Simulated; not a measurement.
System: Mn$_{2}$Cu, space group P-3m1 (No. 164), 3 atoms in the cell.

Space group P-3m1 (No. 164). a = 2.626 Å, b = 2.626 Å, c = 6.330 Å, α = 90.00°, β = 90.00°, γ = 120.00°
| atom | site | symmetry | x | y | z |
| --- | --- | --- | --- | --- | --- |
| Mn | 2d | 3m. | 0.6667 | 0.3333 | 0.8360 |
| Cu | 1b | -3m. | 0.0000 | 0.0000 | 0.5000 |

Method: DFT PBE, scalar-relativistic, plane waves, PAW, spin-polarised, 24×24×8 k mesh, 420 eV cutoff, Gaussian smearing of 0.1 eV.

What does the calculation give for the electronic structure? The path is Γ–M–K–Γ–A–L–H–A|L–M|H–K.

A metal: 5 spin-up and 1 spin-down bands cross the Fermi level along this path. At L the nearest levels lie 0.33 eV below and 0.07 eV above the Fermi level. The density of states at the Fermi level is about 4 per eV and cell (mean within 0.25 eV), or 1.3 per atom. By projected weight, the states within 0.3 eV of the Fermi level are Mn 3d (90 %).

The structure is an invented one, so it need not be a known or stable phase. A lower state was found for this cell.

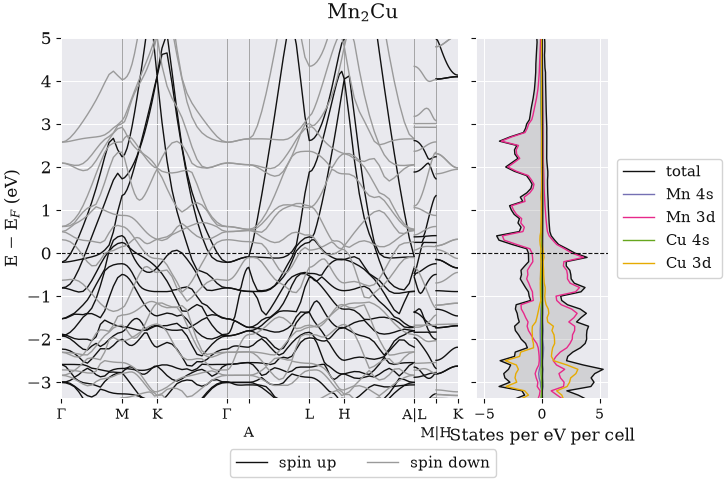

Band structure and density of states. Energies are counted from the Fermi level. The partial curves are projected on Löwdin-orthogonalised atomic shells. Spin-down states are drawn negative.

Cost: the PBE single point behind this (3 atoms in its input) took 2.6 min (wall time) on one thread of Intel Xeon Platinum 8259CL (Skylake/Cascade Lake), with a peak memory of 1.2 GiB. The command was `dft run input.yaml --threads 1 --pin off --max-ram 2560MiB --backend cpu --events-out ev --progress --plain --runs-dir out`. The host was shared with other jobs. The program was a development build.
